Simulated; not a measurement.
# CsPb2Cl5 (I4/mcm): spin-orbit coupling beyond the local functionals

Wanted: gaps of CsPb2Cl5 (I4/mcm) with and without spin-orbit coupling, with cost.

Calculated with an electronic-structure code; density functionals with and without spin-orbit coupling, plane waves, PAW.

## (1) The structure

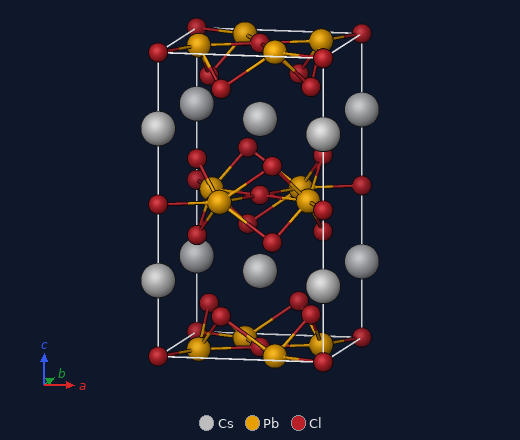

The cell as given, slightly off an axis (caesium light grey, lead orange, chlorine red). This picture shows the conventional cell, with its axes. Some periodic images of atoms are drawn too.

The cell and positions come from the Crystallography Open Database and are kept as given unless a step says otherwise. Spin-orbit coupling is left out unless a step names it. The default PAW set here is soft_2. Its files were made with PBE.

## (2) HSE06, 2×2×2 mesh

This step: DFT, HSE06, plane waves, PAW.

The input, input.yaml:

```yaml
crystal:
  lattice:
    - [-4.0535, 4.0535, 7.349]
    - [4.0535, -4.0535, 7.349]
    - [4.0535, 4.0535, -7.349]
  atoms:
    - { symbol: Cs, position: [0.25, 0.25, 0.0] }
    - { symbol: Cs, position: [0.75, 0.75, 0.0] }
    - { symbol: Pb, position: [0.33162, 0.16838, 0.5] }
    - { symbol: Pb, position: [0.16838, 0.66838, 0.83676] }
    - { symbol: Pb, position: [0.66838, 0.83162, 0.5] }
    - { symbol: Pb, position: [0.83162, 0.33162, 0.16324] }
    - { symbol: Cl, position: [0.2805, 0.4707, 0.5] }
    - { symbol: Cl, position: [0.4707, 0.9707, 0.1902] }
    - { symbol: Cl, position: [0.9707, 0.7805, 0.5] }
    - { symbol: Cl, position: [0.7805, 0.2805, 0.8098] }
    - { symbol: Cl, position: [0.2195, 0.7195, 0.1902] }
    - { symbol: Cl, position: [0.0293, 0.2195, 0.5] }
    - { symbol: Cl, position: [0.5293, 0.0293, 0.8098] }
    - { symbol: Cl, position: [0.7195, 0.5293, 0.5] }
    - { symbol: Cl, position: [0.0, 0.0, 0.0] }
    - { symbol: Cl, position: [0.5, 0.5, 0.0] }
kpoints:
  mp_grid: { grid: [2, 2, 2] }
  band_path:
    path:
      - [0.0, 0.0, 0.0]
      - [0.0, 0.0, 0.5]
      - [0.25, 0.25, 0.25]
      - [0.0, 0.5, 0.0]
      - [0.5, 0.5, -0.5]
      - [0.32605782, 0.67394218, -0.32605782]
      - [-0.32605782, 0.32605782, 0.32605782]
      - [-0.15211564, 0.15211564, 0.5]
      - [-0.260846256, 0.260846256, 0.260846256]
      - [0.0, 0.0, 0.35]
    npoints: 1
hamiltonian:
  xc: hse06
scf:
  occupations: { method: fixed }
  n_extra_bands: 9
output:
  eigenvalues: true
  write_density: true
  write_potential: true
  elf: true
  volumetric_format: npy
```

The run is started by

```sh
$ dft run input.yaml --threads 3 --pin off --max-ram 92160MiB --backend cuda --events-out ev --progress --plain --runs-dir out --devices 1 --max-vram 13GiB
```

Numbers of over 12 decimals in the logs are rounded to 6 here.

The log of the run:

```text
scf.n_extra_bands = 9 over 72 filled bands (N_el = 144.0): the run solves 81 bands
GPUs: using 1 of 1 available (devices: 1).
Engine: dft, x86_64-unknown-linux-gnu
Pseudopotentials: kind: paw
Pseudopotential: Cs, paw, valence charge 9, recommended cutoff 420 eV (normal), Cs.paw
Pseudopotential: Pb, paw, valence charge 14, recommended cutoff 420 eV (normal), Pb.paw
Pseudopotential: Cl, paw, valence charge 7, recommended cutoff 420 eV (normal), Cl.paw
Functional definition: HSE06
  parameter a = 0.25
  parameter omega = 0.11/bohr
  exchange = pbe_x - a*pbe_x_sr(omega) + a*exact_x_sr(omega)
  correlation = pbe_c
davidson cushion auto → on  (no smearing: the cushion is to keep the highest requested band from converging to the state above it; pin scf.eigensolver.cushion to override)
concurrent solve slots: 2 of 3 are kept, ahead of what memory takes: no pass of the eigensolver takes more rounds on 2
device memory: the entry about to start is reckoned to put 4.0 GiB on a device that reports 56.2 GiB free (of which the cap on the GPU budget leaves the run 13.0 GiB)
GPU FFT provider: cuFFT
GPU libraries: cuBLAS 13.8.2, cuFFT 12.4.0, cuSOLVER 12.3.4
Crystal: 16 atoms, lattice volume = 483.002 Å³
Basis set: ecut = 420 eV, 9485 PW (Γ)
Bands: 81, of which v1, the nominal top of the filled ones, is band 72 counted from 1 (71 counted from 0)
Symmetry: 16 space group operations
Space group: I4/mcm (ITA 140), of the structure as read, at distance tolerance 7.8e-5 Å
k-points: 4 of 8
Non-local potential: Cs, projectors of the file, l = 0: 3, l = 1: 2, l = 2: 2, l = 3: 2
Non-local potential: Pb, projectors of the file, l = 0: 2, l = 1: 2, l = 2: 2, l = 3: 2
Non-local potential: Cl, projectors of the file, l = 0: 2, l = 1: 2, l = 2: 2
PAW form: soft (Blöchl's): semilocal exchange-correlation on the pseudo side does not see the compensation charge
PAW frozen core: Cs, regenerated for the run's functional, and the local potential with it (the file was generated under x = pbe(κ = 0.804, μ = 0.219515), c = pbe(β = 0.066725))
PAW frozen core: Pb, regenerated for the run's functional, and the local potential with it (the file was generated under x = pbe(κ = 0.804, μ = 0.219515), c = pbe(β = 0.066725))
PAW frozen core: Cl, regenerated for the run's functional, and the local potential with it (the file was generated under x = pbe(κ = 0.804, μ = 0.219515), c = pbe(β = 0.066725))
PAW one-centre angular grid: Cs, 194 points (default); XC on 96 Gauss nodes
PAW one-centre angular grid: Pb, 590 points (default); XC on 64 Gauss nodes
PAW one-centre angular grid: Cl, 110 points (default); XC on 64 Gauss nodes
Initial density: superposition of atomic densities (neutral atoms: chi_scale 0, normalization atom), corrected by the library's trained network
[...]
Frozen-core exchange: fock
SCF iter   1: F=—  HF=-69815.834738 eV  |F-HF|=—  |Δ(HF+E_count)|=         —  Δρ=2.25e-5  dr2=2.45e-6  ethr=3.38e-7  ⟨swp⟩=2.5  Hψ=720  notcnv=0
preconditioner: auto → none  [insulator: Δε(μ)=4.812 eV  Ē_g=14.595 eV  n_scr=88 (ndim 8)  ℏωp=20.3 eV  f_vac=0.080]
SCF iter   2: F=—  HF=-69815.834741 eV  |F-HF|=—  |Δ(HF+E_count)|=   2.86e-6  Δρ=1.02e-5  dr2=3.50e-7  ethr=1.19e-9  ⟨swp⟩=5.0  Hψ=1301  notcnv=0
SCF iter   3: F=—  HF=-69815.834742 eV  |F-HF|=—  |Δ(HF+E_count)|=   1.07e-6  Δρ=3.98e-6  dr2=1.15e-7  ethr=1.56e-10  ⟨swp⟩=4.8  Hψ=1145  notcnv=0  defer=1
iter 4 solved again at ethr=6.07e-12 eV; its pass at ethr=7.58e-11 eV (dr2=8.74e-9 eV) is discarded
SCF iter   4: F=-69815.834742 eV  HF=-69815.834742 eV  |F-HF|=7.57e-9  |Δ(HF+E_count)|=   3.34e-8  Δρ=1.15e-6  dr2=1.01e-8  ethr=6.07e-12  ⟨swp⟩=2.2  Hψ=1699  notcnv=0
SCF 3 converged in 4 iterations: F = -69815.834742 eV  dr2 = 1.01e-8
[...]
hybrid outer 2: dexx = +1.072e-6 eV, tail = 3.99e-8 eV, Δε = 1.77e-3 eV (about 4.77e-5 eV left of the loop's levels)
device memory: the entry about to start is reckoned to put 2.0 GiB on a device that reports 49.8 GiB free (of which the cap on the GPU budget leaves the run 13.0 GiB)
NSCF: frozen V_eff on 10 k-points
hybrid SCF converged: 2 outer / 10 inner (+3 warm-up), last move |dexx| = 1.07e-6 eV, tail = 3.99e-8 eV
Stability not checked: this state was not tested for a lower state beside it, because the functional holds exact exchange (a hybrid, or Hartree-Fock), whose exchange loop this test does not read (fock_operator; see scf.lower_state_search)
Free energy (F): -69815.834742 eV
Frozen-core exchange: fock
Harris-Foulkes:  -69815.834742 eV  (|F-HF|=7.57e-9)
Internal energy: -69815.834742 eV  (E = F + TS)
E sigma→0 (E₀):  -69815.834742 eV
Fermi energy:    2.742081 eV
--- Per-component energies (eV) ---
  E_band       = -867.327461
  E_kinetic    = 3040.215959
  E_local      = -9188.278357  (includes V_loc(G=0)·N_el)
  E_nonlocal   = 1744.456984
  E_hartree    = 3548.095539
  E_xc         = -1846.812390
  E_vxc        = -1603.854078  (∫ρ·V_xc dr)
  E_exx        = -310.679469  (= α·E_x^exact, valence–valence)
  E_paw        = -58522.277841  (= ΣΔE_a)
  E_vpaw       = -1334.701013  (= ΣTr[D̂ρ^β])
  E_aug_tail   = 0.001091  (compensation charges beyond the density's cutoff)
  E_ewald      = -8280.452805
  E_core_change = -0.103454  (= ΣΔE_core)
  E_smearing   = -0.000000  (= −TS)
  E_closure    = -0.000000  (closes the sum)
  Σ components = -69815.834742   (vs F -69815.834742, Δ=0.00e0)
--- Band table (eV) ---
  k-point 0: bands = [... 68 lower, 1.9734, 2.2333, 2.5219, 2.5219, 7.5882, 7.8996, 8.0925, 8.1886, ... 5 higher]
  k-point 1: bands = [... 68 lower, 2.4692, 2.5021, 2.5828, 2.6683, 7.6406, 7.6524, 8.2602, 8.3572, ... 5 higher]
  k-point 2: bands = [... 68 lower, 2.1803, 2.1803, 2.7421, 2.7421, 8.1888, 8.1888, 8.3330, 8.3330, ... 5 higher]
  k-point 3: bands = [... 68 lower, 2.2467, 2.4198, 2.5431, 2.5431, 7.5541, 7.7053, 7.7696, 8.1466, ... 5 higher]
```

Wall time 51 s (1 × NVIDIA H100 80GB HBM3 (shared by 6 runs) with 3 threads of AMD EPYC 7R13 (Zen 3), shared host); peak memory 1.6 GiB.

This step gave:

- gap: 4.785 eV
- valence top at: k = (-0.261, 0.261, 0.261)
- conduction bottom at: M
- least direct gap: 4.924 eV
- exact-exchange fraction: 0.25

The gap is indirect, with the least direct gap 0.14 eV higher.

## (3) HSE06+SOC, 2×2×2 mesh

The many-body steps leave out spin-orbit coupling, so its effect is taken from a two-component run, with twice the bands.

This step: DFT, HSE06 with spin-orbit coupling, plane waves, PAW.

Changes to input.yaml since step 2:

```diff
@@ -41,8 +41,7 @@
   occupations: { method: fixed }
-  n_extra_bands: 9
+  n_extra_bands: 18
+magnetization:
+  noncollinear: true
+  spin_orbit: true
 output:
   eigenvalues: true
-  write_density: true
-  write_potential: true
-  elf: true
-  volumetric_format: npy
```

The log of the run:

```text
[...]
GPUs: using 1 of 1 available (devices: 1).
[...]
non-collinear run that drives no moment, with spin-orbit: no starting moment large enough to seed its density (crystal.atoms[].spin), no starting occupations that ask for one, no magnetisation constraint and no magnetic field, so the semilocal B_xc is pinned to zero
[...]
GPU FFT provider: cuFFT
GPU libraries: cuBLAS 13.8.2, cuFFT 12.4.0, cuSOLVER 12.3.4
Crystal: 16 atoms, lattice volume = 483.002 Å³
Basis set: ecut = 420 eV, 9485 PW (Γ)
Bands: 162, of which v1, the nominal top of the filled ones, is band 144 counted from 1 (143 counted from 0)
Symmetry: 16 space group operations + 16 with time reversal
[...]
k-points: 4 of 8
Projection manifold: j_resolved (fully-relativistic pseudo-atomic orbitals)
[...]
GPU buffer pool allocated for 262144 grid points (all kernels)
[...]
SCF iter   1: F=—  HF=-69949.980801 eV  |F-HF|=—  |Δ(HF+E_count)|=         —  Δρ=2.35e-2  dr2=8.15e0  dr2_m=0.00e0 (ungated)  ethr=1.00e-1  |M|=0.00e0 ∫|m|=0.00e0 μB  |m|>n=0.0e0 m-floor=0.0e0 τ_xc=0.0e0  β_m=0.30  ⟨swp⟩=4.8  Hψ=2345  notcnv=0
[...]
SCF iter   6: F=-69946.653449 eV  HF=-69946.653571 eV  |F-HF|=1.23e-4  |Δ(HF+E_count)|=   7.28e-4  Δρ=1.46e-4  dr2=2.00e-4  dr2_m=0.00e0 (ungated)  ethr=1.46e-6  |M|=0.00e0 ∫|m|=0.00e0 μB  |m|>n=0.0e0 m-floor=0.0e0 τ_xc=0.0e0  ⟨swp⟩=4.2  Hψ=1871  notcnv=0
SCF 1 stopped early in 6 iterations: F = -69946.653449 eV  dr2 = 2.00e-4
[...]
GPU FFT provider: cuFFT
GPU libraries: cuBLAS 13.8.2, cuFFT 12.4.0, cuSOLVER 12.3.4
Projection manifold: j_resolved (fully-relativistic pseudo-atomic orbitals)
[...]
GPU buffer pool allocated for 262144 grid points (all kernels)
[...]
Frozen-core exchange: fock
SCF iter   1: F=—  HF=-69853.489079 eV  |F-HF|=—  |Δ(HF+E_count)|=         —  Δρ=4.35e-3  dr2=9.83e-2  dr2_m=0.00e0 (ungated)  ethr=1.39e-6  |M|=0.00e0 ∫|m|=0.00e0 μB  |m|>n=0.0e0 m-floor=0.0e0 τ_xc=0.0e0  β_m=0.30  ⟨swp⟩=8.2  Hψ=3649  notcnv=0
[...]
SCF iter   7: F=-69853.486087 eV  HF=-69853.486087 eV  |F-HF|=8.06e-7  |Δ(HF+E_count)|=   1.59e-5  Δρ=1.41e-5  dr2=2.92e-6  dr2_m=0.00e0 (ungated)  ethr=3.03e-8  |M|=0.00e0 ∫|m|=0.00e0 μB  |m|>n=0.0e0 m-floor=0.0e0 τ_xc=0.0e0  ⟨swp⟩=3.0  Hψ=1726  notcnv=0
SCF 2 stopped early in 7 iterations: F = -69853.486087 eV  dr2 = 2.92e-6
hybrid outer 1: dexx = +3.572e-2 eV, tail = 9.22e-5 eV
GPU FFT provider: cuFFT
GPU libraries: cuBLAS 13.8.2, cuFFT 12.4.0, cuSOLVER 12.3.4
Projection manifold: j_resolved (fully-relativistic pseudo-atomic orbitals)
GPU buffer pool allocated for 262144 grid points (all kernels)
[...]
Frozen-core exchange: fock
SCF iter   1: F=—  HF=-69853.485440 eV  |F-HF|=—  |Δ(HF+E_count)|=         —  Δρ=1.79e-5  dr2=1.30e-6  dr2_m=0.00e0 (ungated)  ethr=3.20e-7  |M|=0.00e0 ∫|m|=0.00e0 μB  |m|>n=0.0e0 m-floor=0.0e0 τ_xc=0.0e0  β_m=0.30  ⟨swp⟩=3.0  Hψ=1482  notcnv=0
[...]
SCF iter   4: F=-69853.485442 eV  HF=-69853.485442 eV  |F-HF|=3.91e-9  |Δ(HF+E_count)|=   2.73e-8  Δρ=1.59e-6  dr2=1.69e-8  dr2_m=0.00e0 (ungated)  ethr=6.71e-12  |M|=0.00e0 ∫|m|=0.00e0 μB  |m|>n=0.0e0 m-floor=0.0e0 τ_xc=0.0e0  ⟨swp⟩=4.0  Hψ=3275  notcnv=0
SCF 3 converged in 4 iterations: F = -69853.485442 eV  dr2 = 1.69e-8
[...]
NSCF: frozen V_eff on 10 k-points
[...]
Magnetization: |M| = 0.0000 μB,  M = (+0.0000, +0.0000, +0.0000) μB
Absolute magnetization: 0.0000 μB (∫|m|)
  site 0: m = (+0.0000, +0.0000, +0.0000) μB, |m| = 0.0000 μB  (R = 1.47 Å)
  site 1: m = (+0.0000, +0.0000, +0.0000) μB, |m| = 0.0000 μB  (R = 1.47 Å)
  site 2: m = (+0.0000, +0.0000, +0.0000) μB, |m| = 0.0000 μB  (R = 1.13 Å)
  site 3: m = (+0.0000, +0.0000, +0.0000) μB, |m| = 0.0000 μB  (R = 1.13 Å)
  site 4: m = (+0.0000, +0.0000, +0.0000) μB, |m| = 0.0000 μB  (R = 1.13 Å)
  site 5: m = (+0.0000, +0.0000, +0.0000) μB, |m| = 0.0000 μB  (R = 1.13 Å)
  site 6: m = (+0.0000, +0.0000, +0.0000) μB, |m| = 0.0000 μB  (R = 1.13 Å)
  site 7: m = (+0.0000, +0.0000, +0.0000) μB, |m| = 0.0000 μB  (R = 1.13 Å)
[...]
site 12: m = (+0.0000, +0.0000, +0.0000) μB, |m| = 0.0000 μB  (R = 1.13 Å)
  site 13: m = (+0.0000, +0.0000, +0.0000) μB, |m| = 0.0000 μB  (R = 1.13 Å)
  site 14: m = (+0.0000, +0.0000, +0.0000) μB, |m| = 0.0000 μB  (R = 1.24 Å)
  site 15: m = (+0.0000, +0.0000, +0.0000) μB, |m| = 0.0000 μB  (R = 1.24 Å)
Free energy (F): -69853.485443 eV
Frozen-core exchange: fock
[...]
Internal energy: -69853.485443 eV  (E = F + TS)
E sigma→0 (E₀):  -69853.485443 eV
Fermi energy:    2.738955 eV
[...]
--- Band table (eV) ---
  k-point 0: bands = [... 140 lower, 2.5146, 2.5146, 2.5273, 2.5273, 6.8888, 6.8888, 7.0879, 7.0879, ... 14 higher]
  k-point 1: bands = [... 140 lower, 2.5910, 2.5910, 2.6763, 2.6763, 7.0531, 7.0531, 7.0796, 7.0796, ... 14 higher]
  k-point 2: bands = [... 140 lower, 2.7390, 2.7390, 2.7390, 2.7390, 7.3232, 7.3232, 7.3232, 7.3232, ... 14 higher]
  k-point 3: bands = [... 140 lower, 2.5294, 2.5294, 2.5531, 2.5531, 6.8557, 6.8557, 7.0768, 7.0768, ... 14 higher]
```

Elapsed: 4.2 min, on 1 × NVIDIA H100 80GB HBM3 (shared by 6 runs) with 3 threads; peak memory 3.4 GiB.

Numbers from this step:

| Quantity | Value |
| --- | --- |
| gap | 4.089 eV |
| valence top at | k = (-0.261, 0.261, 0.261) |
| conduction bottom at | M |
| least direct gap | 4.303 eV |
| exact-exchange fraction | 0.25 |

The gap stands −0.70 eV against HSE06.

## (4) Together

Times are wall times on 1 × NVIDIA H100 80GB HBM3 (shared by 6 runs) with 3 threads of AMD EPYC 7R13 (Zen 3), shared host, good to a factor of about two.

```
level  gap (eV)  with coupling (eV)  change (eV)  time  with coupling
HSE06      4.79                4.09        −0.70  51 s        4.2 min
```

## (5) Results

```
HSE06     : 4.79 eV
HSE06+SOC : 4.09 eV
```

What this shows: Spin-orbit coupling changes the gap by −0.70 eV and the least direct gap by −0.62 eV.

[Paths, hosts, dates, memory and timing lines, banners, echoed tables and standing remarks are left out of the program output.]

[Logs are printed without paths, hosts, clocks, repeated set-up lines and the standing remarks that a program may print on its own settings, such as how far it seeks lower states.]

[Runs of the session that timed out or met a known fault of the program may be left out.]

[Cells called generated may have been cut or substituted from an entry of the Crystallography Open Database or the Materials Project.]

[Hosts, paths, dates, database ids (printed as entryN), source tags and the programs' standing remarks are cut or masked in the printed files.]
